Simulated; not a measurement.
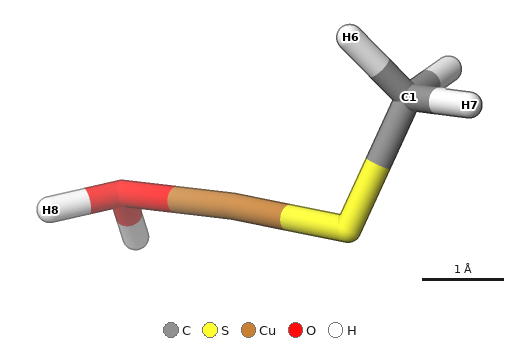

**Figure 1.** The input geometry (stick view, seen at a tilt; atoms are numbered from 1 in the order of the input). Sticks mark near contacts.

**Run report: CH5CuOS, molecular dynamics**

- system: CH5CuOS, SMILES C[S][Cu-][OH2+]
- method: RKS BLYP-d3bj/def2-SVP

The geometry comes from this level: PBE0-D4/def2-TZVP. Figures and captions count atoms from 1; the log counts them from 0 in places.

### The input
```yaml
crystal:
  periodic: [false, false, false]
  atoms:
    - {symbol: C, position_ang: [0.254654, 1.677132, -1.299172]}
    - {symbol: S, position_ang: [1.448162, 0.640396, -0.394244]}
    - {symbol: Cu, position_ang: [0.250963, -0.769520, 0.623265]}
    - {symbol: O, position_ang: [-0.777227, -2.137302, 1.621684]}
    - {symbol: H, position_ang: [-0.319938, 1.099493, -2.023623]}
    - {symbol: H, position_ang: [-0.431275, 2.191701, -0.625874]}
    - {symbol: H, position_ang: [0.828872, 2.430374, -1.841940]}
    - {symbol: H, position_ang: [-0.672254, -2.088656, 2.577338]}
    - {symbol: H, position_ang: [-0.581966, -3.043608, 1.362555]}
basis:
  gaussian: {orbitals: def2-SVP}
hamiltonian: {xc: {name: BLYP}, dispersion: d3bj}
md: {timestep: 2 fs, n_steps: 30, ensemble: nve, temperature: 700, initial_velocities: maxwell_boltzmann, seed: 608}
```

Hardware: 4 threads of Arm Neoverse V2, 23 GiB of memory available, shared host.

Launched with:
```bash
dft run in.yaml --threads 4 --pin off --events-out ev --progress --plain --max-ram 10444MiB
```

### Output
```
Functional definition: BLYP
  name "BLYP"
  cite "Becke, Phys. Rev. A 38, 3098 (1988) doi:10.1103/PhysRevA.38.3098"
  cite "Lee, Yang & Parr, Phys. Rev. B 37, 785 (1988) doi:10.1103/PhysRevB.37.785"
  parameter beta = 0.0042
  parameter a = 0.04918
  parameter b = 0.132
  parameter c = 0.2533
  parameter d = 0.349
  exchange = b88_x(beta = beta)
  correlation = lyp_c(a = a, b = b, c = c, d = d)
1180 factors; their error is unknown
mean field evaluation 1: about -58620.1960 eV, gradient 7.5e1 eV
mean field evaluation 2: about -58492.2102 eV, gradient 2.8e2 eV
mean field evaluation 4: about -58631.5159 eV, gradient 9.7e0 eV
mean field evaluation 8: about -58631.6728 eV, gradient 1.9e-1 eV
mean field evaluation 16: about -58631.6195 eV, gradient 1.5e-3 eV
mean field -58631.61949908 eV, -2154.6722746522 hartree, gradient 2.9e-5 eV, S^2 0.000000; 0 other end points of the search recorded, 0 dependent functions left out
the calculation of the forces begins
reference -58631.61987239 eV, -2154.6722883710 hartree; 32, 32 occupied and 70, 70 virtual orbitals, 1180 factors
md step     0: t =     0.00 fs  T =   700.0 K  F+E_penalty+E_count = -58631.99448119 eV  E_kin = 0.633374 eV  conserved = -58631.36110719 eV  (29 SCF iters)
these checks for a lower state are left out or cut short: starts, cluster_reference, orbital_swaps, neighbouring_geometries, increment
1180 factors; their error is unknown
mean field -58631.54725074 eV, -2154.6696195744 hartree, gradient 9.7e-6 eV, S^2 0.000000; 0 other end points of the search recorded, 0 dependent functions left out
the calculation of the forces begins
reference -58631.54762500 eV, -2154.6696333285 hartree; 32, 32 occupied and 70, 70 virtual orbitals, 1180 factors
md step     1: t =     2.00 fs  T =   640.3 K  F+E_penalty+E_count = -58631.92082341 eV  E_kin = 0.579341 eV  conserved = -58631.34148235 eV  (30 SCF iters, 5 dispersion substeps)
[... from here on the SCF iterations and repeated set-up lines of each step are left out, up to the last step ...]
md step     2: t =     4.00 fs  T =   531.3 K  F+E_penalty+E_count = -58631.82348833 eV  E_kin = 0.480723 eV  conserved = -58631.34276511 eV  (32 SCF iters, 5 dispersion substeps)
md step     3: t =     6.00 fs  T =   437.1 K  F+E_penalty+E_count = -58631.72541535 eV  E_kin = 0.395508 eV  conserved = -58631.32990712 eV  (31 SCF iters, 5 dispersion substeps)
md step     4: t =     8.00 fs  T =   477.2 K  F+E_penalty+E_count = -58631.78180074 eV  E_kin = 0.431774 eV  conserved = -58631.35002712 eV  (31 SCF iters, 5 dispersion substeps)
md step     5: t =    10.00 fs  T =   504.1 K  F+E_penalty+E_count = -58631.78703527 eV  E_kin = 0.456081 eV  conserved = -58631.33095381 eV  (31 SCF iters, 5 dispersion substeps)
md step     6: t =    12.00 fs  T =   527.6 K  F+E_penalty+E_count = -58631.82897395 eV  E_kin = 0.477374 eV  conserved = -58631.35159980 eV  (31 SCF iters, 5 dispersion substeps)
md step     7: t =    14.00 fs  T =   433.1 K  F+E_penalty+E_count = -58631.72680908 eV  E_kin = 0.391861 eV  conserved = -58631.33494764 eV  (31 SCF iters, 5 dispersion substeps)
md step     8: t =    16.00 fs  T =   379.4 K  F+E_penalty+E_count = -58631.68995842 eV  E_kin = 0.343284 eV  conserved = -58631.34667458 eV  (31 SCF iters, 5 dispersion substeps)
md step     9: t =    18.00 fs  T =   320.2 K  F+E_penalty+E_count = -58631.60855195 eV  E_kin = 0.289715 eV  conserved = -58631.31883726 eV  (31 SCF iters, 5 dispersion substeps)
md step    10: t =    20.00 fs  T =   387.4 K  F+E_penalty+E_count = -58631.70594989 eV  E_kin = 0.350502 eV  conserved = -58631.35544791 eV  (31 SCF iters, 5 dispersion substeps)
md step    11: t =    22.00 fs  T =   387.9 K  F+E_penalty+E_count = -58631.68528837 eV  E_kin = 0.350968 eV  conserved = -58631.33431996 eV  (31 SCF iters, 5 dispersion substeps)
md step    12: t =    24.00 fs  T =   409.7 K  F+E_penalty+E_count = -58631.72509930 eV  E_kin = 0.370736 eV  conserved = -58631.35436333 eV  (31 SCF iters, 5 dispersion substeps)
md step    13: t =    26.00 fs  T =   315.5 K  F+E_penalty+E_count = -58631.61841009 eV  E_kin = 0.285487 eV  conserved = -58631.33292301 eV  (31 SCF iters, 5 dispersion substeps)
md step    14: t =    28.00 fs  T =   279.2 K  F+E_penalty+E_count = -58631.60084509 eV  E_kin = 0.252670 eV  conserved = -58631.34817516 eV  (30 SCF iters, 5 dispersion substeps)
md step    15: t =    30.00 fs  T =   290.9 K  F+E_penalty+E_count = -58631.60366535 eV  E_kin = 0.263173 eV  conserved = -58631.34049198 eV  (32 SCF iters, 5 dispersion substeps)
md step    16: t =    32.00 fs  T =   344.9 K  F+E_penalty+E_count = -58631.65202492 eV  E_kin = 0.312043 eV  conserved = -58631.33998183 eV  (31 SCF iters, 5 dispersion substeps)
md step    17: t =    34.00 fs  T =   425.1 K  F+E_penalty+E_count = -58631.74272546 eV  E_kin = 0.384633 eV  conserved = -58631.35809237 eV  (31 SCF iters, 5 dispersion substeps)
md step    18: t =    36.00 fs  T =   408.4 K  F+E_penalty+E_count = -58631.71871176 eV  E_kin = 0.369550 eV  conserved = -58631.34916220 eV  (31 SCF iters, 5 dispersion substeps)
md step    19: t =    38.00 fs  T =   320.1 K  F+E_penalty+E_count = -58631.63119361 eV  E_kin = 0.289658 eV  conserved = -58631.34153538 eV  (32 SCF iters, 5 dispersion substeps)
md step    20: t =    40.00 fs  T =   254.9 K  F+E_penalty+E_count = -58631.56836410 eV  E_kin = 0.230681 eV  conserved = -58631.33768359 eV  (32 SCF iters, 5 dispersion substeps)
md step    21: t =    42.00 fs  T =   238.8 K  F+E_penalty+E_count = -58631.57079604 eV  E_kin = 0.216087 eV  conserved = -58631.35470953 eV  (31 SCF iters, 5 dispersion substeps)
md step    22: t =    44.00 fs  T =   225.2 K  F+E_penalty+E_count = -58631.52739951 eV  E_kin = 0.203749 eV  conserved = -58631.32365005 eV  (31 SCF iters, 5 dispersion substeps)
md step    23: t =    46.00 fs  T =   302.9 K  F+E_penalty+E_count = -58631.63243139 eV  E_kin = 0.274074 eV  conserved = -58631.35835715 eV  (32 SCF iters, 5 dispersion substeps)
md step    24: t =    48.00 fs  T =   232.0 K  F+E_penalty+E_count = -58631.53644644 eV  E_kin = 0.209887 eV  conserved = -58631.32655923 eV  (32 SCF iters, 5 dispersion substeps)
md step    25: t =    50.00 fs  T =   277.5 K  F+E_penalty+E_count = -58631.60093197 eV  E_kin = 0.251046 eV  conserved = -58631.34988617 eV  (31 SCF iters, 5 dispersion substeps)
md step    26: t =    52.00 fs  T =   277.5 K  F+E_penalty+E_count = -58631.58288327 eV  E_kin = 0.251105 eV  conserved = -58631.33177863 eV  (31 SCF iters, 5 dispersion substeps)
md step    27: t =    54.00 fs  T =   292.9 K  F+E_penalty+E_count = -58631.60062360 eV  E_kin = 0.265030 eV  conserved = -58631.33559322 eV  (31 SCF iters, 5 dispersion substeps)
md step    28: t =    56.00 fs  T =   355.9 K  F+E_penalty+E_count = -58631.66670277 eV  E_kin = 0.322059 eV  conserved = -58631.34464387 eV  (31 SCF iters, 5 dispersion substeps)
md step    29: t =    58.00 fs  T =   401.0 K  F+E_penalty+E_count = -58631.70940259 eV  E_kin = 0.362827 eV  conserved = -58631.34657547 eV  (31 SCF iters, 5 dispersion substeps)
these checks for a lower state are left out or cut short: starts, cluster_reference, orbital_swaps, neighbouring_geometries, increment
1180 factors; their error is unknown
mean field -58631.32449540 eV, -2154.6614334670 hartree, gradient 2.6e-5 eV, S^2 0.000000; 0 other end points of the search recorded, 0 dependent functions left out
the calculation of the forces begins
reference -58631.32486831 eV, -2154.6614471711 hartree; 32, 32 occupied and 70, 70 virtual orbitals, 1180 factors
1180 factors; their error is unknown
mean field evaluation 256: about -58493.4048 eV, gradient 2.8e2 eV
mean field -58631.32449540 eV, -2154.6614334670 hartree, gradient 2.8e-5 eV, S^2 0.000000; 1 other end points of the search recorded, 0 dependent functions left out
the calculation of the forces begins
reference -58631.32486831 eV, -2154.6614471711 hartree; 32, 32 occupied and 70, 70 virtual orbitals, 1180 factors
md step    30: t =    60.00 fs  T =   393.6 K  F+E_penalty+E_count = -58631.68312518 eV  E_kin = 0.356163 eV  conserved = -58631.32696209 eV  (31 SCF iters, 5 dispersion substeps)
```

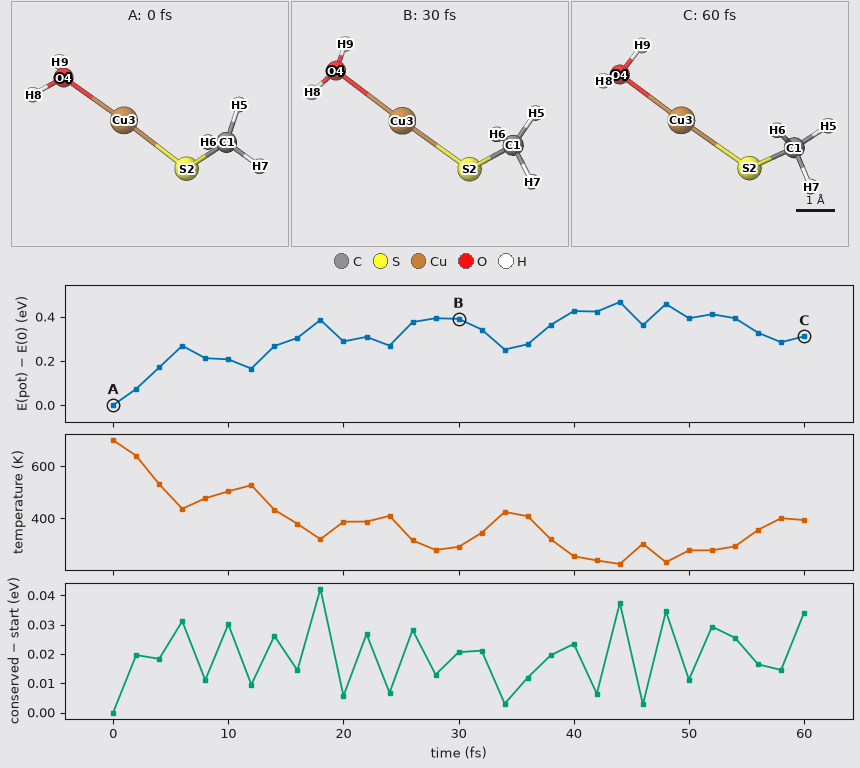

**Figure 2.** Frames of the molecular dynamics (ball-and-stick, seen at a tilt) above the curves, on which the letters mark them. The trajectory kept here has 31 frames over 60 fs. The temperature starts at 700 K, ranges from 225 to 700 K and averages 315 K over the second half. The potential energy ends 0.311 eV above its first value. The conserved quantity stays within 0.042 eV. After an unweighted best fit of the last frame on the first, the root-mean-square displacement is 0.56 Å, and H8 has moved furthest (0.95 Å).

```
Total energy: -58631.68349809 eV, -2154.6746265725 hartree
Atom 0 at     0.374653     1.801544    -1.485672 Å, force     1.611354     1.560808    -0.423378 eV/Å
Atom 1 at     1.447683     0.647200    -0.487367 Å, force    -0.514071    -0.588341     0.270819 eV/Å
Atom 2 at     0.207045    -0.749377     0.714658 Å, force     0.327738     0.213430    -0.322232 eV/Å
Atom 3 at    -0.727141    -2.334033     1.691745 Å, force    -1.286502     2.412642    -0.679017 eV/Å
Atom 4 at     0.287742     1.567878    -2.592936 Å, force    -0.053639    -0.219416     0.817286 eV/Å
Atom 5 at    -0.604508     2.021215    -1.044119 Å, force    -0.281550    -0.078954     0.087493 eV/Å
Atom 6 at     1.007635     2.790004    -1.437871 Å, force    -1.119179    -1.206183    -0.171453 eV/Å
Atom 7 at    -0.153620    -3.020169     1.975233 Å, force     1.388847    -1.660177     0.452347 eV/Å
Atom 8 at    -1.154748    -2.615826     0.858702 Å, force    -0.072998    -0.433809    -0.031866 eV/Å
Dipole moment:    -0.625398    -1.010591     0.380681 e Å
```

### Trajectory as extended XYZ (Å, eV, eV/Å), 11 of the 31 frames kept, from step=0 to step=30
```
9
Properties=species:S:1:pos:R:3:forces:R:3 step=0 time_fs=0.0 energy=-58631.99448 temperature=700.0
C     0.2547    1.6771   -1.2992   -0.0624  -0.0401   0.0265
S     1.4482    0.6404   -0.3942    0.7814  -0.1861   0.2059
Cu    0.2510   -0.7695    0.6233   -0.2025  -0.2019   0.1434
O    -0.7772   -2.1373    1.6217   -0.3683   0.7566  -0.6225
H    -0.3199    1.0995   -2.0236   -0.3506  -0.2602  -0.4089
H    -0.4313    2.1917   -0.6259   -0.4077   0.3047   0.3139
H     0.8289    2.4304   -1.8419    0.2726   0.4047  -0.2949
H    -0.6723   -2.0887    2.5773    0.1325  -0.0067   0.8046
H    -0.5820   -3.0436    1.3626    0.2049  -0.7711  -0.1680
9
Properties=species:S:1:pos:R:3:forces:R:3 step=3 time_fs=6.0 energy=-58631.72542 temperature=437.1
C     0.2864    1.7164   -1.3496   -1.1146   0.8217   0.5710
S     1.4486    0.6414   -0.4097    0.7590   0.2663   0.0988
Cu    0.2544   -0.7597    0.6346   -0.4585  -0.5519   0.1169
O    -0.8115   -2.2037    1.6371    0.8407  -0.5431   1.7750
H    -0.3223    1.0496   -2.0083    0.5301   0.6989  -0.5961
H    -0.5040    2.1781   -0.6937    0.3715  -0.2159   0.0834
H     0.8018    2.6567   -1.7677   -0.3033  -1.4414  -0.1839
H    -0.4720   -2.1748    2.6080   -0.6518   0.1119  -1.6729
H    -0.7445   -3.1823    1.4440    0.0269   0.8535  -0.1924
9
Properties=species:S:1:pos:R:3:forces:R:3 step=6 time_fs=12.0 energy=-58631.82897 temperature=527.6
C     0.2875    1.7642   -1.3808   -1.4258  -1.7825   0.8225
S     1.4571    0.6450   -0.4241    0.3616   0.4232  -0.1607
Cu    0.2553   -0.7528    0.6464   -0.5769  -0.5863  -0.0424
O    -0.8382   -2.2705    1.6650    0.4887   0.4447   0.2039
H    -0.1938    1.1769   -2.1977    0.0678   0.1926   0.1094
H    -0.5191    2.1243   -0.7019    0.1626   0.0605  -0.2033
H     0.7812    2.6026   -1.8141    1.0107   1.0771  -0.4273
H    -0.3339   -2.2123    2.5178   -0.3658  -0.3371  -0.3721
H    -0.8929   -3.2282    1.4241    0.2770   0.5078   0.0701
9
Properties=species:S:1:pos:R:3:forces:R:3 step=9 time_fs=18.0 energy=-58631.60855 temperature=320.2
C     0.2694    1.7855   -1.4029    2.0348   0.1144  -1.1569
S     1.4692    0.6530   -0.4402   -0.2705   0.2858  -0.2493
Cu    0.2532   -0.7490    0.6580   -0.5028  -0.4575  -0.1725
O    -0.8569   -2.3220    1.6923   -0.9628   1.8177  -1.6512
H    -0.0625    1.3475   -2.3681   -0.5754  -0.5457   0.4435
H    -0.5206    2.1170   -0.7366   -0.5005   0.4355   0.0190
H     0.9155    2.6274   -1.8652   -0.6654  -0.4905   1.2404
H    -0.2715   -2.3353    2.4236    1.3284  -0.3340   1.9313
H    -0.9562   -3.2238    1.3818    0.1141  -0.8256  -0.4043
9
Properties=species:S:1:pos:R:3:forces:R:3 step=12 time_fs=24.0 energy=-58631.72510 temperature=409.7
C     0.2853    1.7997   -1.4405   -0.2994  -0.4276   0.7477
S     1.4784    0.6638   -0.4586   -0.7842  -0.0582  -0.0338
Cu    0.2484   -0.7477    0.6688   -0.3166  -0.3458  -0.1814
O    -0.8712   -2.3511    1.7131    1.3207  -0.1763   0.5858
H    -0.0881    1.3680   -2.4077    0.2428   0.0587   0.4718
H    -0.5864    2.1979   -0.8348    0.5931  -0.4569  -0.3289
H     0.9613    2.6372   -1.6195    0.0787   0.5162  -0.4333
H    -0.1881   -2.5554    2.4268   -0.7801   0.4118  -0.6026
H    -0.9483   -3.2447    1.2964   -0.0550   0.4780  -0.2254
9
Properties=species:S:1:pos:R:3:forces:R:3 step=15 time_fs=30.0 energy=-58631.60367 temperature=290.9
C     0.3119    1.8091   -1.4592    0.9349   0.2463   1.1854
S     1.4795    0.6741   -0.4775   -0.8426  -0.3145   0.2383
Cu    0.2418   -0.7484    0.6785   -0.1778  -0.1898  -0.1600
O    -0.8685   -2.3753    1.7361    1.3924  -0.6520   0.1177
H    -0.0697    1.3583   -2.3748    0.4102  -0.0322  -0.7891
H    -0.5739    2.1864   -0.9528   -0.5720  -0.1530   0.8653
H     0.9602    2.7177   -1.4944   -0.2296  -0.2713  -0.9784
H    -0.1870   -2.7192    2.4121   -1.0252   0.5476  -0.9869
H    -0.9595   -3.1549    1.1106    0.1096   0.8188   0.5077
9
Properties=species:S:1:pos:R:3:forces:R:3 step=18 time_fs=36.0 energy=-58631.71871 temperature=408.4
C     0.3476    1.8184   -1.4492   -0.2653   0.3935  -0.5169
S     1.4721    0.6813   -0.4938   -0.2922  -0.3774   0.4430
Cu    0.2342   -0.7500    0.6874   -0.0831   0.0217  -0.1400
O    -0.8519   -2.3958    1.7517   -0.7008   2.1713  -0.9333
H     0.0979    1.3819   -2.4665   -0.0016   0.2228   0.7250
H    -0.6054    2.0766   -0.8981    0.6176  -0.1613  -0.3729
H     0.9173    2.7836   -1.6587   -0.4071  -0.7399   0.3191
H    -0.2515   -2.8185    2.3516    1.0491  -0.9106   0.7733
H    -0.9635   -2.9490    0.9669    0.0834  -0.6201  -0.2975
9
Properties=species:S:1:pos:R:3:forces:R:3 step=21 time_fs=42.0 energy=-58631.57080 temperature=238.8
C     0.3790    1.8289   -1.4477   -0.2432  -1.0233  -0.0602
S     1.4616    0.6841   -0.5052    0.3920  -0.6160   0.7651
Cu    0.2262   -0.7515    0.6955    0.0540   0.1816  -0.1438
O    -0.8327   -2.3918    1.7555    0.1175   0.8618  -0.7163
H     0.2407    1.4217   -2.4445   -0.7711  -0.7319  -0.5982
H    -0.5531    1.9394   -0.8908   -0.4434   0.4450  -0.1796
H     0.8428    2.7577   -1.7408    0.6850   1.1738   0.7139
H    -0.2577   -2.9916    2.2614    0.3407  -0.1236   0.1888
H    -0.9181   -2.8325    0.8812   -0.1315  -0.1673   0.0302
9
Properties=species:S:1:pos:R:3:forces:R:3 step=24 time_fs=48.0 energy=-58631.53645 temperature=232.0
C     0.4040    1.8216   -1.4604   -0.5506   0.7282  -0.7968
S     1.4547    0.6804   -0.5084    0.3937  -0.7833   0.9390
Cu    0.2185   -0.7522    0.7029    0.2039   0.2287  -0.1555
O    -0.8055   -2.3746    1.7486    1.2484  -1.5162  -0.7909
H     0.1873    1.3357   -2.4620    0.2261   0.7347   0.4207
H    -0.5795    1.9338   -0.9622    0.0376   0.2461  -0.0274
H     0.8751    2.8906   -1.5766   -0.5180  -1.6754   0.0979
H    -0.2381   -3.1373    2.1481   -0.8041   1.6382  -0.4569
H    -0.9137   -2.7554    0.8190   -0.2370   0.3990   0.7701
9
Properties=species:S:1:pos:R:3:forces:R:3 step=27 time_fs=54.0 energy=-58631.60062 temperature=292.9
C     0.4065    1.8183   -1.4821   -2.1146  -1.7617   1.0152
S     1.4518    0.6682   -0.5018   -0.1043  -0.8423   0.7426
Cu    0.2119   -0.7514    0.7094    0.3379   0.2657  -0.2107
O    -0.7673   -2.3612    1.7245    0.3490   0.6408   0.1783
H     0.1718    1.4055   -2.4644    0.4033   0.2030  -0.7545
H    -0.6034    2.0049   -1.0423    0.1674  -0.2318   0.2335
H     0.8691    2.7538   -1.4068    1.2196   1.9563  -0.6124
H    -0.2144   -3.0960    2.0795   -0.0067   0.2702  -0.2318
H    -1.0172   -2.6322    0.8229   -0.2516  -0.5003  -0.3602
9
Properties=species:S:1:pos:R:3:forces:R:3 step=30 time_fs=60.0 energy=-58631.68313 temperature=393.6
C     0.3747    1.8015   -1.4857    1.6114   1.5608  -0.4234
S     1.4477    0.6472   -0.4874   -0.5141  -0.5883   0.2708
Cu    0.2070   -0.7494    0.7147    0.3277   0.2134  -0.3222
O    -0.7271   -2.3340    1.6917   -1.2865   2.4126  -0.6790
H     0.2877    1.5679   -2.5929   -0.0536  -0.2194   0.8173
H    -0.6045    2.0212   -1.0441   -0.2816  -0.0790   0.0875
H     1.0076    2.7900   -1.4379   -1.1192  -1.2062  -0.1715
H    -0.1536   -3.0202    1.9752    1.3888  -1.6602   0.4523
H    -1.1547   -2.6158    0.8587   -0.0730  -0.4338  -0.0319
```

### Results in brief

| quantity | value |
| --- | --- |
| outcome | finished |
| mean temperature over the second half | 315 K |
| trajectory | 30 steps, 60 fs |
| ensemble | nve |
| temperature in the input | 700 K |
| time step | 2 fs |
| potential energy (last step) | −58631.6835 eV |
| mean-field energy (last step) | −58631.3249 eV |
| dispersion energy (last step) | −0.3586 eV |
| SCF solution under orbital rotations (last step) | stable |
| largest force (length of the vector) (last step) | 2.817 eV/Å |
| dipole moment (last step) | 5.99 D |
| wall time | 33 s (CPU time 2 min) |
| peak memory | 0.16 GiB |

So short a trajectory is not equilibrated.
